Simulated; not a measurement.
# AlGa3N4: energy landscapes, part 2 of 3

The task, for AlGa3N4: disturb the structure and relax it again.

DFT PBEsol, scalar-relativistic, plane waves, PAW. The steps go on from the part before.

### Step 5. Relaxation of the disturbed structure

input.yaml reads:

```yaml
crystal:
  lattice:
    - [4.4676279205, 0.0, 0.0]
    - [0.0, 4.4676279205, 0.0]
    - [0.0, 0.0, 4.4676279205]
  atoms:
    - { symbol: Al, position: [0.0077770138, -0.0020110774, -0.0205763884] }
    - { symbol: Ga, position: [0.502230892, 0.465280377, 0.0208089632] }
    - { symbol: Ga, position: [0.4983229347, 0.0454196514, 0.5505267901] }
    - { symbol: Ga, position: [0.0102113377, 0.518783921, 0.5045590932] }
    - { symbol: "N", position: [0.725227318, 0.7821947837, 0.2311481348] }
    - { symbol: "N", position: [0.8005484899, 0.2280441541, 0.7412967108] }
    - { symbol: "N", position: [0.2424674082, 0.7526760577, 0.745423723] }
    - { symbol: "N", position: [0.2132146056, 0.2096121326, 0.2268129732] }
basis:
  ecutwfc: 420
kpoints:
  mp_grid: { grid: [6, 6, 6] }
hamiltonian:
  xc: pbesol
scf:
  occupations: { method: gaussian, width: 0.05 }
output:
  forces: true
  stress: true
  eigenvalues: true
  write_density: true
  write_potential: true
  elf: true
  volumetric_format: npy
relax:
  adjacent_minimum: "off"
  f_tol: 0.01
  max_steps: 80
  cell: { stress_tol: 0.1 }
```

Run with:

```console
dft run input.yaml --threads 2 --pin off --max-ram 5120MiB --backend cpu --events-out ev --progress --plain --runs-dir out
```

The log of the run:

```text
Warning: RAYON_NUM_THREADS=2 ignored (pool sized by the plan → 2); use --threads N
Engine: dft, aarch64-unknown-linux-gnu
Pseudopotentials: kind: paw
Pseudopotential: Al, paw, valence charge 3, recommended cutoff 420 eV (normal), Al.paw
Pseudopotential: Ga, paw, valence charge 13, recommended cutoff 420 eV (normal), Ga.paw
Pseudopotential: N, paw, valence charge 5, recommended cutoff 420 eV (normal), N.paw
Functional definition: PBEsol
  exchange = pbesol_x
  correlation = pbesol_c
Crystal: 8 atoms, lattice volume = 89.173 Å³
Basis set: ecut = 420 eV, 1743 PW (Γ), exchange–correlation on 60×60×60 points (8 copies of the dense FFT grid, shifted against one another)
Bands: 39, of which v1, the nominal top of the filled ones, is band 31 counted from 1 (30 counted from 0)
Symmetry: 1 space group operations
Space group: P1 (ITA 1), of the structure as read, at distance tolerance 4.5e-5 Å
k-points: 112 of 216 (time reversal used)
Non-local potential: Al, projectors of the file, l = 0: 2, l = 1: 2, l = 2: 1
Non-local potential: Ga, projectors of the file, l = 0: 2, l = 1: 2, l = 2: 3, l = 3: 1
Non-local potential: N, projectors of the file, l = 0: 2, l = 1: 2, l = 2: 1
PAW form: soft (Blöchl's): semilocal exchange-correlation on the pseudo side does not see the compensation charge
PAW frozen core: Al, regenerated for the run's functional, and the local potential with it (the file was generated under x = pbe(κ = 0.804, μ = 0.2195149727645171), c = pbe(β = 0.06672455060314922))
PAW frozen core: Ga, regenerated for the run's functional, and the local potential with it (the file was generated under x = pbe(κ = 0.804, μ = 0.2195149727645171), c = pbe(β = 0.06672455060314922))
PAW frozen core: N, regenerated for the run's functional, and the local potential with it (the file was generated under x = pbe(κ = 0.804, μ = 0.2195149727645171), c = pbe(β = 0.06672455060314922))
PAW one-centre angular grid: Al, 110 points (default); XC on 64 Gauss nodes
PAW one-centre angular grid: Ga, 590 points (default); XC on 64 Gauss nodes
PAW one-centre angular grid: N, 110 points (default); XC on 64 Gauss nodes
Initial density: superposition of atomic densities (neutral atoms: chi_scale 0, normalization atom), corrected by the library's trained network
Initial wavefunctions: pseudopotential atomic-orbital guess
Functional: x = pbesol(κ = 0.804, μ = 0.12345679012345678), c = pbesol(β = 0.046)
SCF iter   1: F=—  HF=-13272.290251 eV  |F-HF|=—  |Δ(HF+E_count)|=         —  Δρ=1.22e-2  dr2=1.32e-1  ethr=1.77e-3  ⟨swp⟩=6.4  Hψ=17877  notcnv=0  defer=11
preconditioner: auto → Resta (q_TF=auto, 2.568 Å⁻¹)  ε∞=4.9  [insulator: Δε(μ)=1.398 eV  Ē_g=15.765 eV  σ=0.050 eV  W_gap=1.00  n_scr=26 (ndim 8)  ℏωp=31.0 eV  f_vac=0.000  D(μ)=0.00/eV (n_scr^D=0)  ε∞_Penn≈4.9]
SCF iter   2: F=—  HF=-13272.259049 eV  |F-HF|=—  |Δ(HF+E_count)|=   3.12e-2  Δρ=4.52e-3  dr2=2.10e-2  ethr=2.14e-4  ⟨swp⟩=2.2  Hψ=6172  notcnv=0  defer=280
SCF iter   3: F=—  HF=-13272.254038 eV  |F-HF|=—  |Δ(HF+E_count)|=   5.01e-3  Δρ=1.00e-3  dr2=5.43e-4  ethr=3.38e-5  ⟨swp⟩=2.0  Hψ=5986  notcnv=0  defer=280
SCF iter   4: F=—  HF=-13272.253874 eV  |F-HF|=—  |Δ(HF+E_count)|=   1.63e-4  Δρ=4.07e-4  dr2=1.32e-4  ethr=8.77e-7  ⟨swp⟩=2.0  Hψ=6200  notcnv=0  defer=280
SCF iter   5: F=—  HF=-13272.253846 eV  |F-HF|=—  |Δ(HF+E_count)|=   2.88e-5  Δρ=9.46e-5  dr2=1.05e-5  ethr=2.13e-7  ⟨swp⟩=2.5  Hψ=7649  notcnv=0  defer=280
SCF iter   6: F=—  HF=-13272.253848 eV  |F-HF|=—  |Δ(HF+E_count)|=   1.87e-6  Δρ=2.77e-5  dr2=6.65e-7  ethr=1.70e-8  ⟨swp⟩=2.4  Hψ=6447  notcnv=0  defer=280
SCF iter   7: F=—  HF=-13272.253848 eV  |F-HF|=—  |Δ(HF+E_count)|=   2.62e-8  Δρ=1.09e-5  dr2=7.12e-8  ethr=1.61e-10  ⟨swp⟩=13.3  Hψ=36884  notcnv=0
SCF iter   8: F=-13272.253848 eV  HF=-13272.253848 eV  |F-HF|=1.32e-9  |Δ(HF+E_count)|=   7.25e-8  Δρ=3.03e-6  dr2=7.97e-9  ethr=1.15e-10  ⟨swp⟩=8.0  Hψ=27009  notcnv=0
SCF 1 converged in 8 iterations: F = -13272.253848 eV  dr2 = 7.97e-9
relax step   1: F+E_penalty+E_count = -13272.25384751 eV  Δ(F+E_penalty+E_count) = +0.000e0 eV  max|allowed force component| = 3.662e0 eV/Å  Δτ_max = 0.0000 Å  P = +4.258 GPa  Ω = 89.173 Å³  (8 SCF iters, dr2 threshold 1.00e-7 eV, accepted)
Crystal: 8 atoms, lattice volume = 89.721 Å³
Basis set: ecut = 420 eV, 1763 PW (Γ), exchange–correlation on 60×60×60 points (8 copies of the dense FFT grid, shifted against one another)
Initial density: handed on by an earlier stage of this run
Initial wavefunctions: those handed on with the density
iter 1 solved again at ethr=4.86e-4 eV; its pass at ethr=3.10e-3 eV (dr2=3.02e-1 eV) is discarded
SCF iter   1: F=—  HF=-13273.938407 eV  |F-HF|=—  |Δ(HF+E_count)|=         —  Δρ=2.79e-2  dr2=3.03e-1  ethr=4.86e-4  ⟨swp⟩=1.0  Hψ=23526  notcnv=0
preconditioner: auto → Resta (q_TF=auto, 2.565 Å⁻¹)  ε∞=4.7  [insulator: Δε(μ)=2.093 eV  Ē_g=16.083 eV  σ=0.050 eV  W_gap=1.00  n_scr=26 (ndim 8)  ℏωp=30.9 eV  f_vac=0.000  D(μ)=0.00/eV (n_scr^D=0)  ε∞_Penn≈4.7]
SCF iter   2: F=—  HF=-13273.862398 eV  |F-HF|=—  |Δ(HF+E_count)|=   7.60e-2  Δρ=1.29e-2  dr2=6.20e-2  ethr=4.86e-4  ⟨swp⟩=3.0  Hψ=8417  notcnv=0
SCF iter   3: F=—  HF=-13273.848996 eV  |F-HF|=—  |Δ(HF+E_count)|=   1.34e-2  Δρ=4.20e-3  dr2=1.09e-2  ethr=1.00e-4  ⟨swp⟩=2.1  Hψ=8283  notcnv=0
SCF iter   4: F=—  HF=-13273.847478 eV  |F-HF|=—  |Δ(HF+E_count)|=   1.52e-3  Δρ=8.72e-4  dr2=7.39e-4  ethr=1.76e-5  ⟨swp⟩=2.1  Hψ=7965  notcnv=0  defer=12
SCF iter   5: F=—  HF=-13273.847507 eV  |F-HF|=—  |Δ(HF+E_count)|=   2.86e-5  Δρ=4.16e-4  dr2=1.47e-4  ethr=1.19e-6  ⟨swp⟩=2.0  Hψ=7582  notcnv=0  defer=12
SCF iter   6: F=—  HF=-13273.847457 eV  |F-HF|=—  |Δ(HF+E_count)|=   4.98e-5  Δρ=9.96e-5  dr2=7.06e-6  ethr=2.37e-7  ⟨swp⟩=2.0  Hψ=7746  notcnv=0  defer=12
SCF iter   7: F=—  HF=-13273.847459 eV  |F-HF|=—  |Δ(HF+E_count)|=   2.01e-6  Δρ=4.81e-5  dr2=1.90e-6  ethr=1.14e-8  ⟨swp⟩=2.0  Hψ=7814  notcnv=0  defer=12
SCF iter   8: F=-13273.847459 eV  HF=-13273.847459 eV  |F-HF|=3.73e-9  |Δ(HF+E_count)|=   6.71e-8  Δρ=1.01e-5  dr2=9.35e-8  ethr=1.29e-9  ⟨swp⟩=11.2  Hψ=38528  notcnv=0
SCF 2 converged in 8 iterations: F = -13273.847459 eV  dr2 = 9.35e-8
relax step   2: F+E_penalty+E_count = -13273.84745893 eV  Δ(F+E_penalty+E_count) = -1.594e0 eV  max|allowed force component| = 1.862e0 eV/Å  Δτ_max = 0.1952 Å  P = +0.575 GPa  Ω = 89.721 Å³  energy of the carried Pulay correction = -1.652e-3 eV  (8 SCF iters, dr2 threshold 8.00e-7 eV, accepted)
Crystal: 8 atoms, lattice volume = 91.348 Å³
Basis set: ecut = 420 eV, 1795 PW (Γ), exchange–correlation on 60×60×60 points (8 copies of the dense FFT grid, shifted against one another)
iter 1 solved again at ethr=4.68e-4 eV; its pass at ethr=3.10e-3 eV (dr2=2.90e-1 eV) is discarded
SCF iter   1: F=—  HF=-13274.347951 eV  |F-HF|=—  |Δ(HF+E_count)|=         —  Δρ=2.26e-2  dr2=2.91e-1  ethr=4.68e-4  ⟨swp⟩=1.0  Hψ=26727  notcnv=0
preconditioner: auto → Resta (q_TF=auto, 2.558 Å⁻¹)  ε∞=4.7  [insulator: Δε(μ)=1.951 eV  Ē_g=16.004 eV  σ=0.050 eV  W_gap=1.00  n_scr=26 (ndim 8)  ℏωp=30.6 eV  f_vac=0.000  D(μ)=0.00/eV (n_scr^D=0)  ε∞_Penn≈4.7]
SCF iter   2: F=—  HF=-13274.276479 eV  |F-HF|=—  |Δ(HF+E_count)|=   7.15e-2  Δρ=1.13e-2  dr2=7.42e-2  ethr=4.68e-4  ⟨swp⟩=3.7  Hψ=6962  notcnv=0  defer=1
SCF iter   3: F=—  HF=-13274.260287 eV  |F-HF|=—  |Δ(HF+E_count)|=   1.62e-2  Δρ=3.63e-3  dr2=1.18e-2  ethr=1.20e-4  ⟨swp⟩=3.3  Hψ=8939  notcnv=0  defer=5
SCF iter   4: F=—  HF=-13274.257691 eV  |F-HF|=—  |Δ(HF+E_count)|=   2.60e-3  Δρ=9.78e-4  dr2=7.76e-4  ethr=1.90e-5  ⟨swp⟩=2.0  Hψ=8179  notcnv=0  defer=6
SCF iter   5: F=—  HF=-13274.257776 eV  |F-HF|=—  |Δ(HF+E_count)|=   8.45e-5  Δρ=2.40e-4  dr2=3.90e-5  ethr=1.25e-6  ⟨swp⟩=2.0  Hψ=7509  notcnv=0  defer=6
SCF iter   6: F=—  HF=-13274.257757 eV  |F-HF|=—  |Δ(HF+E_count)|=   1.91e-5  Δρ=9.70e-5  dr2=6.32e-6  ethr=6.29e-8  ⟨swp⟩=2.0  Hψ=7829  notcnv=0  defer=6
SCF iter   7: F=—  HF=-13274.257759 eV  |F-HF|=—  |Δ(HF+E_count)|=   2.03e-6  Δρ=3.33e-5  dr2=9.41e-7  ethr=1.02e-8  ⟨swp⟩=2.0  Hψ=7725  notcnv=0  defer=6
SCF iter   8: F=-13274.257759 eV  HF=-13274.257759 eV  |F-HF|=1.31e-7  |Δ(HF+E_count)|=   4.08e-7  Δρ=1.56e-5  dr2=2.09e-7  ethr=1.29e-9  ⟨swp⟩=11.3  Hψ=34191  notcnv=0
SCF 3 converged in 8 iterations: F = -13274.257759 eV  dr2 = 2.09e-7
relax step   3: F+E_penalty+E_count = -13274.25775914 eV  Δ(F+E_penalty+E_count) = -4.103e-1 eV  max|allowed force component| = 5.049e-1 eV/Å  Δτ_max = 0.1469 Å  P = -4.741 GPa  Ω = 91.348 Å³  energy of the carried Pulay correction = -6.497e-3 eV  (8 SCF iters, dr2 threshold 8.00e-7 eV, accepted)
[... 12 lines left out ...]
relax step   4: F+E_penalty+E_count = -13274.40886083 eV  Δ(F+E_penalty+E_count) = -1.511e-1 eV  max|allowed force component| = 1.942e-2 eV/Å  Δτ_max = 0.0369 Å  P = +0.044 GPa  Ω = 89.131 Å³  energy of the carried Pulay correction = +1.247e-4 eV  (7 SCF iters, dr2 threshold 8.00e-7 eV, accepted)
[... 8 lines left out ...]
relax step   5: F+E_penalty+E_count = -13274.40943466 eV  Δ(F+E_penalty+E_count) = -5.738e-4 eV  max|allowed force component| = 1.229e-3 eV/Å  Δτ_max = 0.0022 Å  P = +0.002 GPa  Ω = 89.151 Å³  energy of the carried Pulay correction = +6.547e-5 eV  (4 SCF iters, dr2 threshold 6.14e-7 eV, accepted)
Initial wavefunctions: pseudopotential atomic-orbital guess (no wavefunctions were taken with the density)
iter 1 solved again at ethr=3.42e-8 eV; its pass at ethr=3.10e-3 eV (dr2=2.12e-5 eV) is discarded
SCF iter   1: F=—  HF=-13274.409501 eV  |F-HF|=—  |Δ(HF+E_count)|=         —  Δρ=1.95e-5  dr2=2.86e-7  ethr=3.42e-8  ⟨swp⟩=3.0  Hψ=29650  notcnv=0
preconditioner: auto → Resta (q_TF=auto, 2.568 Å⁻¹)  ε∞=4.7  [insulator: Δε(μ)=2.291 eV  Ē_g=16.122 eV  σ=0.050 eV  W_gap=1.00  n_scr=26 (ndim 8)  ℏωp=31.0 eV  f_vac=0.000  D(μ)=0.00/eV (n_scr^D=0)  ε∞_Penn≈4.7]
SCF iter   2: F=—  HF=-13274.409435 eV  |F-HF|=—  |Δ(HF+E_count)|=   6.62e-5  Δρ=1.12e-5  dr2=9.97e-8  ethr=4.61e-10  ⟨swp⟩=2.1  Hψ=6063  notcnv=0
SCF iter   3: F=—  HF=-13274.409435 eV  |F-HF|=—  |Δ(HF+E_count)|=   1.06e-8  Δρ=5.39e-6  dr2=2.57e-8  ethr=1.61e-10  ⟨swp⟩=2.8  Hψ=7710  notcnv=0
SCF iter   4: F=—  HF=-13274.409435 eV  |F-HF|=—  |Δ(HF+E_count)|=   4.02e-9  Δρ=1.09e-6  dr2=5.65e-10  ethr=4.14e-11  ⟨swp⟩=2.0  Hψ=7474  notcnv=0
SCF iter   5: F=-13274.409435 eV  HF=-13274.409435 eV  |F-HF|=1.31e-10  |Δ(HF+E_count)|=  6.73e-11  Δρ=3.61e-7  dr2=9.51e-11  ethr=1.00e-12  ⟨swp⟩=6.8  Hψ=21019  notcnv=0
SCF 6 converged in 5 iterations: F = -13274.409435 eV  dr2 = 9.51e-11
relax step   6: F+E_penalty+E_count = -13274.40943471 eV  Δ(F+E_penalty+E_count) = -5.345e-8 eV  max|allowed force component| = 1.140e-3 eV/Å  Δτ_max = 0.0000 Å  P = +0.034 GPa  Ω = 89.151 Å³  stress off target by 3.99e-2 GPa  SCF on the basis re-selected at this cell (its energy is not comparable with the rows above)  (5 SCF iters)
basis re-selected at this cell: Δ(F+E_penalty+E_count) = -5.345e-8 eV, ΔP = +0.032 GPa vs the last step (what re-selecting the basis moved, of the pressure what is left beyond the Pulay correction that the steps carried, after the strain that the cell walked since its last selection, with what the two solves' SCF thresholds leave and, on support functions, any second-order correction that the steps lacked; it is no measure of the basis error at this ecutwfc). This SCF's stress stands 3.99e-2 GPa from its target on what of the cell is left free (relax.cell.stress_tol is 1.00e-1 GPa) and its largest allowed force component is 1.14e-3 eV/Å (relax.f_tol is 1.00e-2 eV/Å): within both
SCF converged after 5 iterations
Free energy (F): -13274.409435 eV
Harris-Foulkes:  -13274.409435 eV  (|F-HF|=1.31e-10)
Internal energy: -13274.409435 eV  (E = F + TS)
E sigma→0 (E₀):  -13274.409435 eV
Fermi energy:    10.055225 eV
--- Per-component energies (eV) ---
  E_band       = -19.099131
  E_kinetic    = 898.592960
  E_local      = -6509.518395  (includes V_loc(G=0)·N_el)
  E_nonlocal   = 1482.093107
  E_hartree    = 2976.532221
  E_xc         = -483.718656
  E_vxc        = -508.996008  (∫ρ·V_xc dr)
  E_paw        = -6805.494154  (= ΣΔE_a)
  E_vpaw       = -1334.335435  (= ΣTr[D̂ρ^β])
  E_aug_tail   = 0.000172  (compensation charges beyond the density's cutoff)
  E_ewald      = -4835.617157
  E_core_change = 2.720468  (= ΣΔE_core)
  E_smearing   = -0.000000  (= −TS)
  E_closure    = -0.000000  (closes the sum)
  Σ components = -13274.409435   (vs F -13274.409435, Δ=0.00e0)
--- Forces (eV/Å), atoms counted from 1 ---
  atom   1  Al     0.00030792     0.00113971    -0.00023857
  atom   2  Ga     0.00016598     0.00019923    -0.00058727
  atom   3  Ga     0.00033570     0.00001228    -0.00024986
  atom   4  Ga    -0.00001749     0.00025616    -0.00061432
  atom   5  N      0.00023655    -0.00062527     0.00062000
  atom   6  N      0.00002490    -0.00059198     0.00075860
  atom   7  N     -0.00043091    -0.00000589     0.00079313
  atom   8  N     -0.00062251    -0.00038295    -0.00048519
  max |Σ_I F_I| component: 3.48e-6 eV/Å
--- Stress (GPa, compression-positive) ---
        0.030064       0.004002      -0.004034
        0.004002       0.037005      -0.000271
       -0.004034      -0.000271       0.035465
  P = ⅓ Tr σ = 0.0342 GPa (0.342 kbar)
--- Band table (eV; the first three rows and the last of 112) ---
  k-point 0: bands = ["-6.7727", "-5.5197", "-5.5197", "-5.5196", "-4.2837", "-4.2629", "-4.2629", "-4.2629", "-4.1833", "-4.1832", "-4.0474", "-4.0474", "-4.0474", "-4.0087", "-4.0087", "-3.9490", "-2.5308", "-2.5306", "-2.5305", "2.8216", "2.8220", "3.6241", "6.4266", "6.4268", "6.4268", "6.4327", "6.4329", "6.4330", "8.9088", "8.9089", "8.9090", "11.2003", "12.2418", "12.2419", "12.2421", "15.3542", "15.3547", "17.2936", "19.6710"]
  k-point 1: bands = ["-6.6608", "-5.5544", "-5.5212", "-5.5211", "-4.2788", "-4.2599", "-4.2598", "-4.2375", "-4.1778", "-4.1699", "-4.0781", "-4.0781", "-4.0463", "-4.0206", "-4.0085", "-3.9583", "-2.8250", "-2.4722", "-2.4720", "2.9378", "3.1190", "3.8188", "6.1165", "6.1497", "6.1501", "6.2102", "6.5712", "6.5713", "8.1807", "8.7206", "8.7208", "11.9499", "12.5569", "12.8310", "12.8313", "15.5757", "15.8469", "17.5698", "19.1342"]
  k-point 2: bands = ["-6.3611", "-5.6856", "-5.5241", "-5.5240", "-4.2478", "-4.2450", "-4.2449", "-4.1934", "-4.1447", "-4.1439", "-4.1439", "-4.1398", "-4.0409", "-4.0389", "-4.0093", "-3.9825", "-3.4136", "-2.3569", "-2.3567", "3.2389", "3.5830", "4.5076", "5.4678", "5.6769", "5.6771", "5.7402", "6.9637", "6.9638", "6.9776", "8.2213", "8.2214", "13.1109", "13.3469", "14.1643", "14.1646", "16.0518", "16.9259", "17.5953", "18.7241"]
  k-point 111: bands = ["-5.8562", "-5.6597", "-5.6597", "-5.6596", "-4.2721", "-4.2720", "-4.2720", "-4.1984", "-4.1984", "-4.0827", "-4.0827", "-4.0827", "-3.9816", "-3.9816", "-3.9815", "-3.0781", "-3.0781", "-3.0780", "-2.6104", "1.9618", "1.9619", "1.9619", "2.5791", "7.9111", "7.9113", "7.9114", "8.1544", "8.1548", "8.2240", "8.2241", "8.2244", "13.8304", "13.8305", "13.8306", "15.0914", "17.8202", "17.8202", "17.8203", "18.2141"]
--- Relaxed structure (5 steps of the walk, 5 accepted, 1 SCFs on fresh bases) ---
  F+E_penalty+E_count = -13274.40943471 eV   max|allowed force component| = 1.140e-3 eV/Å   (the final SCF, on the basis selected at the relaxed cell)
  cell:  # Å, volume = 89.1509 Å³
    - [4.467415287159549, -2.6832412757125425e-5, 3.1683287633837987e-5]
    - [-2.6832412757125425e-5, 4.467162177963712, -1.0414365589375571e-5]
    - [3.1683287633837987e-5, -1.0414365589375571e-5, 4.467221289315515]
  atoms:
    - { symbol: Al, position: [-5.131960313801729e-7, -1.1627882609265586e-5, -2.3200493928655273e-6] }
    - { symbol: Ga, position: [0.49999723203781105, 0.4999961381142487, 8.09080393858648e-6] }
    - { symbol: Ga, position: [0.49999795048010776, 5.010085870917552e-6, 0.5000025395625084] }
    - { symbol: Ga, position: [-2.7516427829593724e-6, 0.5000017486819793, 0.5000031407732365] }
    - { symbol: N, position: [0.7550266418066747, 0.7550382700396385, 0.24496304500450936] }
    - { symbol: N, position: [0.7550335075857697, 0.24497352526518743, 0.7550274976511263] }
    - { symbol: N, position: [0.24497706589322918, 0.7550282520142089, 0.7550234524553512] }
    - { symbol: N, position: [0.24497086693522183, 0.24496868378147613, 0.24497455369872237] }
```

It took 2.3 min on 2 threads of Arm Neoverse V2, shared host; peak memory 0.56 GiB.

The steps of the relaxation:

```
step  energy from step 1 (eV/cell)  largest force component (eV/Å)  pressure (GPa)  volume (Å³)
   1                        0.0000                          3.6619            4.26        89.17
   2                       -1.5936                          1.8616            0.58        89.72
   3                       -2.0039                          0.5049           -4.74        91.35
   4                       -2.1550                          0.0194            0.04        89.13
   5                       -2.1556                          0.0012            0.00        89.15
   6                       -2.1556                          0.0011            0.03        89.15
```

Step 1 is the start. Step 6 repeats the geometry before it on a plane-wave basis chosen anew for that cell, so its energy need not be comparable with the rows above.

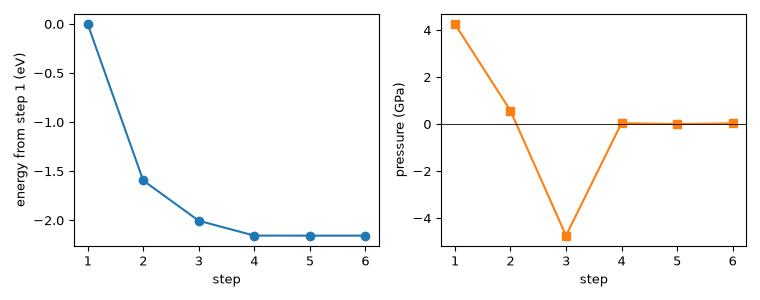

Energy and pressure along the relaxation.

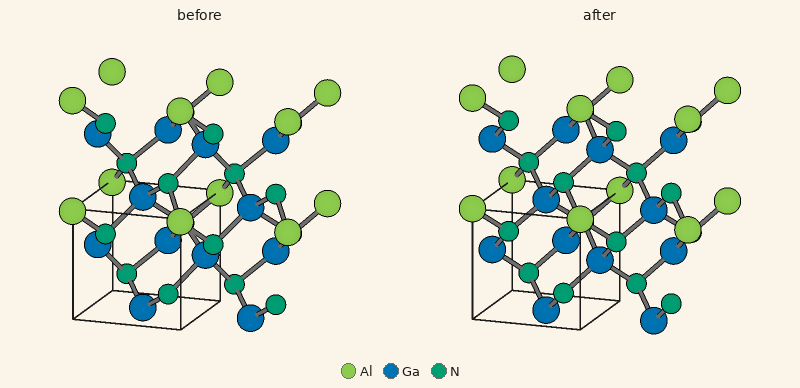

Before and after, at one scale.

|  | before | after | change |
| --- | --- | --- | --- |
| a (Å) | 4.468 | 4.467 | 0.0 % |
| b (Å) | 4.468 | 4.467 | 0.0 % |
| c (Å) | 4.468 | 4.467 | 0.0 % |
| volume (Å³/atom) | 11.15 | 11.14 | 0.0 % |
| shortest distance (Å) | 1.720 | 1.895 | +10.2 % |
| space group (0.01 Å) | P1 | P-43m | changed |

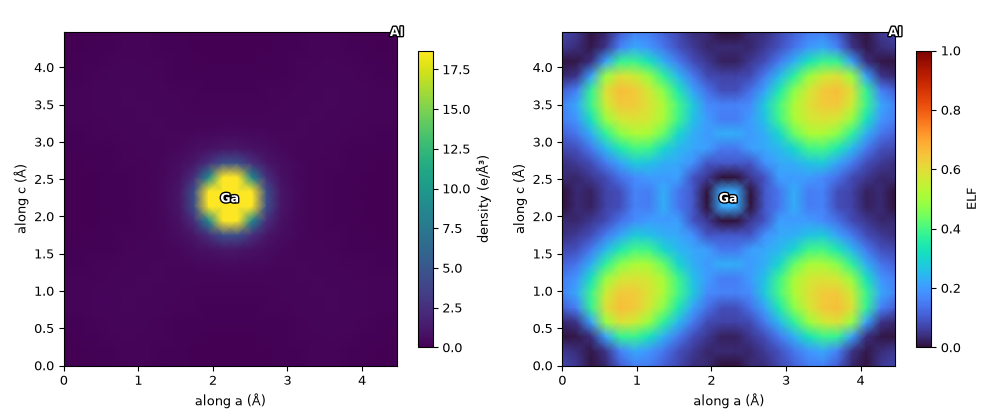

Density (left) and ELF (right) in a lattice plane of the grid's cell (edges 4.47 and 4.47 Å, at 0.000 of the third edge), which holds Al and Ga. Only atoms in the plane are labelled; the density scale stops at 18.69 e/Å³. Both are smooth fields of the valence electrons: close to the nuclei they are not physical.

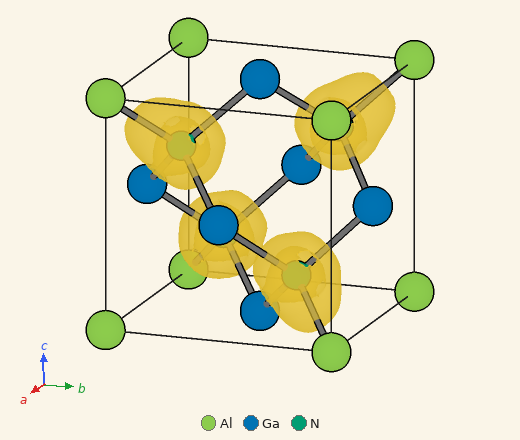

Surface of ELF = 0.77, drawn in one cell.

The highest ELF values outside the cores: 0.90 on the N–Al line, 0.9 Å from N; 0.83 in the shell around N, 0.6 Å from N.

### Step 6. Breaking the symmetry

All atoms moved at random, sigma 0.05 Å a component. Displacements in the unstrained cell, with the mean shift removed:

| atom | ux (Å) | uy (Å) | uz (Å) |
| --- | --- | --- | --- |
| Al1 | -0.096 | -0.009 | 0.021 |
| Ga2 | 0.031 | 0.008 | -0.023 |
| Ga3 | 0.020 | 0.074 | -0.016 |
| Ga4 | -0.018 | 0.005 | -0.026 |
| N5 | 0.039 | -0.035 | 0.066 |
| N6 | -0.036 | -0.014 | 0.035 |
| N7 | 0.053 | -0.024 | 0.042 |
| N8 | 0.007 | -0.006 | -0.099 |

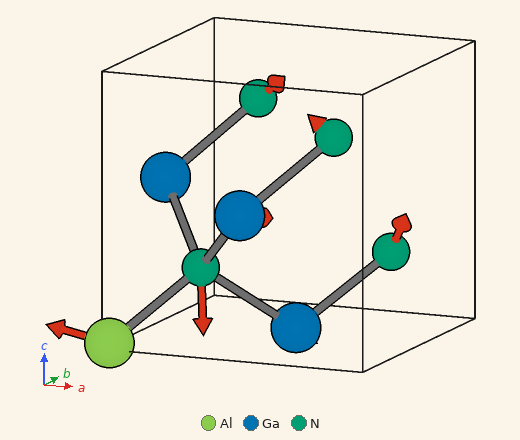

The displacements as arrows, enlarged. Each atom of the cell is drawn once.

[end of part 2 of 3]
